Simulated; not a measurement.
**C3H10OSi: single points with varied inputs**

How do the results and run time of C3H10OSi respond when the settings are drawn wide?

Computed with an electronic-structure code, Gaussian basis. Level: the settings change from run to run.

## (1) The molecule

An earlier PBE0-D4 in a triple-zeta def2 set relaxation fixed the geometry.

SMILES `CCO[SiH2]C`, 15 atoms, charge 0, spin multiplicity 1.

Atoms are counted from 1 here; the program's logs count them from 0.

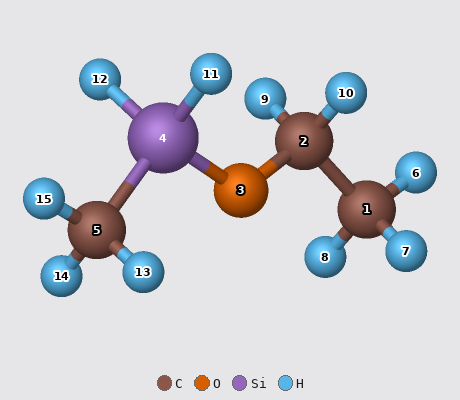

The structure; carbon brown, oxygen orange, silicon purple, hydrogen blue; atoms are numbered from 1 in the order of the file.

## (2) PBEsol/6-31++G**

This run has atoms shaken by 0.08 Å, D3(BJ) with three-body dispersion.

Input file in.yaml:

```yaml
crystal:
  periodic: [false, false, false]
  atoms:
    - {symbol: C, position_ang: [-0.454864, 1.395859, 2.225112]}
    - {symbol: C, position_ang: [-0.290072, 0.160084, 1.584359]}
    - {symbol: O, position_ang: [-0.094960, 0.180920, 0.141684]}
    - {symbol: Si, position_ang: [0.037069, -1.048140, -0.879388]}
    - {symbol: C, position_ang: [0.562843, -0.499533, -2.741933]}
    - {symbol: H, position_ang: [-0.741985, 1.292551, 3.061322]}
    - {symbol: H, position_ang: [0.486746, 2.059442, 1.883504]}
    - {symbol: H, position_ang: [-1.199522, 2.102795, 1.552322]}
    - {symbol: H, position_ang: [-1.416570, -0.462362, 1.429140]}
    - {symbol: H, position_ang: [0.370380, -0.448910, 2.039499]}
    - {symbol: H, position_ang: [1.267041, -2.030558, -0.328615]}
    - {symbol: H, position_ang: [-0.999503, -1.979370, -0.894121]}
    - {symbol: H, position_ang: [1.414622, 0.112004, -2.598686]}
    - {symbol: H, position_ang: [-0.249003, 0.017653, -3.016664]}
    - {symbol: H, position_ang: [0.877219, -1.330316, -3.308479]}
basis:
  gaussian: {orbitals: "6-31++G**"}
hamiltonian: {xc: {name: PBEsol}, dispersion: d3bjatm}
```

On the command line:

```console
> dft run in.yaml --threads 4 --pin off --events-out ev --progress --plain --max-ram 10444MiB
```

What it wrote:

```text
Functional definition: PBEsol
  name "PBEsol"
  cite "Perdew et al., Phys. Rev. Lett. 100, 136406 (2008) doi:10.1103/PhysRevLett.100.136406"
  cite "Perdew, Burke & Ernzerhof, Phys. Rev. Lett. 77, 3865 (1996) doi:10.1103/PhysRevLett.77.3865"
  parent pbesol
  exchange = pbesol_x
  correlation = pbesol_c
1597 factors; their error is unknown
mean field evaluation 1: about -13125.4916 eV, gradient 1.0e2 eV
mean field evaluation 2: about -13070.5651 eV, gradient 1.7e2 eV
mean field evaluation 4: about -13148.1278 eV, gradient 2.0e1 eV
mean field evaluation 8: about -13148.9360 eV, gradient 3.7e-1 eV
mean field evaluation 16: about -13148.8471 eV, gradient 9.3e-4 eV
mean field -13148.84711876 eV, -483.2112190057 hartree, gradient 5.6e-5 eV, S^2 0.000000; 0 other end points of the search recorded, 0 dependent functions left out
reference -13148.84722541 eV, -483.2112229250 hartree; 25, 25 occupied and 134, 134 virtual orbitals, 1597 factors
Total energy: -13148.95812257 eV, -483.2152983207 hartree
```

Wall time 1.5 s (4 threads of AMD EPYC 7B13, shared host).

## (3) SPW92/6-31G*

Input file in.yaml:

```yaml
crystal:
  periodic: [false, false, false]
  atoms:
    - {symbol: C, position_ang: [-0.426723, 1.482702, 2.050825]}
    - {symbol: C, position_ang: [-0.333546, 0.104589, 1.444835]}
    - {symbol: O, position_ang: [-0.020230, 0.216413, 0.071439]}
    - {symbol: Si, position_ang: [0.180573, -1.092666, -0.905438]}
    - {symbol: C, position_ang: [0.578237, -0.464567, -2.605703]}
    - {symbol: H, position_ang: [-0.669805, 1.416442, 3.114036]}
    - {symbol: H, position_ang: [0.522145, 2.012104, 1.944153]}
    - {symbol: H, position_ang: [-1.203008, 2.067258, 1.553149]}
    - {symbol: H, position_ang: [-1.285615, -0.429300, 1.569022]}
    - {symbol: H, position_ang: [0.438830, -0.483909, 1.958791]}
    - {symbol: H, position_ang: [1.279445, -1.954520, -0.376695]}
    - {symbol: H, position_ang: [-1.064681, -1.916804, -0.911418]}
    - {symbol: H, position_ang: [1.492301, 0.133003, -2.593349]}
    - {symbol: H, position_ang: [-0.233788, 0.157822, -2.987810]}
    - {symbol: H, position_ang: [0.724066, -1.299068, -3.296435]}
basis:
  gaussian: {orbitals: "6-31G*"}
hamiltonian: {xc: {name: SPW92}}
output: {forces: true}
```

Launched as before.

What it wrote (excerpt; [...] marks lines left out):

```text
Functional definition: SPW92
  name "SPW92"
  cite "Dirac, Proc. Camb. Phil. Soc. 26, 376 (1930) doi:10.1017/S0305004100016108"
  cite "Slater, Phys. Rev. 81, 385 (1951) doi:10.1103/PhysRev.81.385"
  cite "Perdew & Wang, Phys. Rev. B 45, 13244 (1992) doi:10.1103/PhysRevB.45.13244"
[...]
1290 factors; their error is unknown
[...]
mean field -13121.32040109 eV, -482.1996307896 hartree, gradient 2.6e-5 eV, S^2 0.000000; 0 other end points of the search recorded, 0 dependent functions left out
[...]
reference -13121.32043106 eV, -482.1996318911 hartree; 25, 25 occupied and 74, 74 virtual orbitals, 1290 factors
Total energy: -13121.32043106 eV, -482.1996318911 hartree
Atom 0 at    -0.426723     1.482702     2.050825 Å, force     0.030626    -0.499605    -0.205889 eV/Å
Atom 1 at    -0.333546     0.104589     1.444835 Å, force     0.101694     0.453388    -0.384339 eV/Å
[...]
Atom 5 at    -0.669805     1.416442     3.114036 Å, force    -0.092821    -0.015831     0.405923 eV/Å
Atom 6 at     0.522145     2.012104     1.944153 Å, force     0.373064     0.198011    -0.054636 eV/Å
Atom 7 at    -1.203008     2.067258     1.553149 Å, force    -0.300470     0.219384    -0.207105 eV/Å
Atom 8 at    -1.285615    -0.429300     1.569022 Å, force    -0.405511    -0.232573     0.070732 eV/Å
Atom 9 at     0.438830    -0.483909     1.958791 Å, force     0.322436    -0.254976     0.235381 eV/Å
Atom 10 at     1.279445    -1.954520    -0.376695 Å, force     0.233889    -0.193721     0.078197 eV/Å
Atom 11 at    -1.064681    -1.916804    -0.911418 Å, force    -0.250701    -0.185395    -0.033473 eV/Å
Atom 12 at     1.492301     0.133003    -2.593349 Å, force     0.332569     0.216267     0.009903 eV/Å
Atom 13 at    -0.233788     0.157822    -2.987810 Å, force    -0.297376     0.225636    -0.134622 eV/Å
Atom 14 at     0.724066    -1.299068    -3.296435 Å, force     0.054252    -0.306236    -0.257336 eV/Å
Dipole moment:    -0.005917    -0.013883     0.027151 e Å
```

Run time: 0.65 s. Hardware: 4 threads of AMD EPYC 7B13, shared host.

Largest force 0.603 eV/Å, dipole 0.15 D.

## (4) wB97X/aug-cc-pVTZ

Changes to in.yaml since step 3:

```diff
@@ -19,4 +19,3 @@
 basis:
-  gaussian: {orbitals: "6-31G*"}
-hamiltonian: {xc: {name: SPW92}}
-output: {forces: true}
+  gaussian: {orbitals: aug-cc-pVTZ}
+hamiltonian: {xc: {name: wB97X}}
```

The command is unchanged.

What it wrote (excerpt; [...] marks lines left out):

```text
Functional definition: wB97X
  name "wB97X"
  cite "Chai & Head-Gordon, J. Chem. Phys. 128, 084106 (2008) doi:10.1063/1.2834918"
  cite "Becke, J. Chem. Phys. 107, 8554 (1997) doi:10.1063/1.475007"
[...]
  # The coefficients of nought are those of the uniform gas.
[...]
      + exact_x_lr(omega)
[...]
      + integral(e_c_pw_opposite_spin*poly(b97_u_opposite, 1, cos1, cos2, cos3, cos4))
1787 factors; their error is unknown
731 factors; integrals over basis functions are off by at most 2.5e-5 eV
[...]
mean field -13201.02361630 eV, -485.1286699239 hartree, gradient 3.4e-5 eV, S^2 0.000000; 0 other end points of the search recorded, 0 dependent functions left out
reference -13201.02355383 eV, -485.1286676279 hartree; 25, 25 occupied and 439, 439 virtual orbitals, 1787 factors
Total energy: -13201.02355383 eV, -485.1286676279 hartree
```

It took 16 s on 4 threads of AMD EPYC 7B13, shared host; peak memory 2.1 GiB.

## (5) revPBE/aug-pcseg-2

Options: charge +1, multiplicity 2, density fitting with def2-universal-jkfit.

Changes to in.yaml since step 4:

```diff
@@ -19,3 +19,6 @@
 basis:
-  gaussian: {orbitals: aug-cc-pVTZ}
-hamiltonian: {xc: {name: wB97X}}
+  gaussian: {orbitals: aug-pcseg-2, fitting: {mean_field: def2-universal-jkfit}}
+total_charge: 1
+magnetization: {spin_polarized: true, initial_magnetization: 1}
+hamiltonian: {xc: {name: revPBE}}
+output: {forces: true}
```

Same command.

What it wrote (excerpt; [...] marks lines left out):

```text
Functional definition: revPBE
  name "revPBE"
  cite "Zhang & Yang, Phys. Rev. Lett. 80, 890 (1998) doi:10.1103/PhysRevLett.80.890"
  cite "Perdew, Burke & Ernzerhof, Phys. Rev. Lett. 77, 3865 (1996) doi:10.1103/PhysRevLett.77.3865"
[...]
610 factors; integrals over basis functions are off by at most 1.2e0 eV
[...]
mean field -13189.73499891 eV, -484.7138208863 hartree, gradient 7.8e-6 eV, S^2 0.752992; 6 other end points of the search recorded, 0 dependent functions left out
[...]
reference -13189.73507452 eV, -484.7138236650 hartree; 25, 24 occupied and 439, 440 virtual orbitals, 610 factors
Total energy: -13189.73507452 eV, -484.7138236650 hartree
Atom 0 at    -0.426723     1.482702     2.050825 Å, force    -0.085295    -0.258765     0.262085 eV/Å
Atom 1 at    -0.333546     0.104589     1.444835 Å, force     0.031277     1.829037     0.319015 eV/Å
[...]
Atom 5 at    -0.669805     1.416442     3.114036 Å, force    -0.041061    -0.037352     0.164374 eV/Å
Atom 6 at     0.522145     2.012104     1.944153 Å, force     0.234821     0.218900    -0.028453 eV/Å
Atom 7 at    -1.203008     2.067258     1.553149 Å, force    -0.184470     0.240065    -0.115722 eV/Å
Atom 8 at    -1.285615    -0.429300     1.569022 Å, force    -0.296343    -0.530371    -0.010999 eV/Å
Atom 9 at     0.438830    -0.483909     1.958791 Å, force     0.218689    -0.555494     0.105679 eV/Å
Atom 10 at     1.279445    -1.954520    -0.376695 Å, force     0.175920    -0.238288     0.502548 eV/Å
Atom 11 at    -1.064681    -1.916804    -0.911418 Å, force    -0.391106    -0.229301     0.372409 eV/Å
Atom 12 at     1.492301     0.133003    -2.593349 Å, force     0.227018     0.149824    -0.030581 eV/Å
Atom 13 at    -0.233788     0.157822    -2.987810 Å, force    -0.184003     0.155598    -0.128706 eV/Å
Atom 14 at     0.724066    -1.299068    -3.296435 Å, force     0.023246    -0.192266    -0.116815 eV/Å
Dipole moment:    -0.073879    -0.247580     0.293049 e Å
```

It took 27 s on 4 threads of AMD EPYC 7B13, shared host; peak memory 1.8 GiB.

Largest force 3.014 eV/Å, ⟨S²⟩ 0.753.

## (6) wB97M-V/aug-cc-pVTZ

Options: a point charge of 2.00 e beside it, the search for lower states set to light.

Changes to in.yaml since step 5:

```diff
@@ -19,6 +19,5 @@
 basis:
-  gaussian: {orbitals: aug-pcseg-2, fitting: {mean_field: def2-universal-jkfit}}
-total_charge: 1
-magnetization: {spin_polarized: true, initial_magnetization: 1}
-hamiltonian: {xc: {name: revPBE}}
+  gaussian: {orbitals: aug-cc-pVTZ, point_charges: [{charge: 2.00, position_ang: [5.343, -0.753, 0.030]}]}
+hamiltonian: {xc: {name: wB97M-V}}
+scf: {lower_state_search: light}
 output: {forces: true}
```

Same command.

What it wrote (excerpt; [...] marks lines left out):

```text
Functional definition: wB97M-V
  name "wB97M-V"
  cite "Mardirossian & Head-Gordon, J. Chem. Phys. 144, 214110 (2016) doi:10.1063/1.4952647"
  cite "Becke, J. Chem. Phys. 107, 8554 (1997) doi:10.1063/1.475007"
  cite "Vydrov & Van Voorhis, J. Chem. Phys. 133, 244103 (2010) doi:10.1063/1.3521275"
  # Of w^i u^j: cxij and so on, Table III.
[...]
  gx(w, u) = 1 - cx + cx01*u + cx10*w
  gss(w, u) = css00 + css04*u^4 + css10*w + css20*w^2 + css43*w^4*u^3
  gos(w, u) = cos00 + cos10*w + (cos20 + cos21*u)*w^2 + (cos60 + cos61*u)*w^6
[...]
      + integral(e_c_pw_mod_opposite_spin*gos(b97_w_opposite, b97_u_opposite)) + vv10(b, c)
1787 factors; their error is unknown
731 factors; integrals over basis functions are off by at most 2.5e-5 eV
[...]
a density is far from that of the atoms, so the factors are made again for it
2647 factors; integrals over basis functions are off by at most 1.2e-3 eV
[...]
Atom 5 at    -0.669805     1.416442     3.114036 Å, force     0.017813     0.006137    -0.138164 eV/Å
Atom 6 at     0.522145     2.012104     1.944153 Å, force    -0.070165    -0.003992    -0.023090 eV/Å
Atom 7 at    -1.203008     2.067258     1.553149 Å, force     0.072470    -0.092778     0.068871 eV/Å
Atom 8 at    -1.285615    -0.429300     1.569022 Å, force     0.169162     0.003596    -0.035914 eV/Å
Atom 9 at     0.438830    -0.483909     1.958791 Å, force     0.039552    -0.063455    -0.018603 eV/Å
Atom 10 at     1.279445    -1.954520    -0.376695 Å, force     0.718029    -0.196278     0.288531 eV/Å
Atom 11 at    -1.064681    -1.916804    -0.911418 Å, force     0.387238    -0.012135     0.095733 eV/Å
Atom 12 at     1.492301     0.133003    -2.593349 Å, force    -0.059106     0.109592    -0.066395 eV/Å
Atom 13 at    -0.233788     0.157822    -2.987810 Å, force     0.084489    -0.065554     0.090058 eV/Å
Atom 14 at     0.724066    -1.299068    -3.296435 Å, force    -0.041072     0.073446     0.029430 eV/Å
Dipole moment:    -1.161667     0.098650     0.027161 e Å
```

Wall time 79 s (4 threads of AMD EPYC 7B13, shared host); peak memory 4.2 GiB.

Largest force 1.257 eV/Å, dipole 5.60 D.

(Part 1 of 2 ends here.)
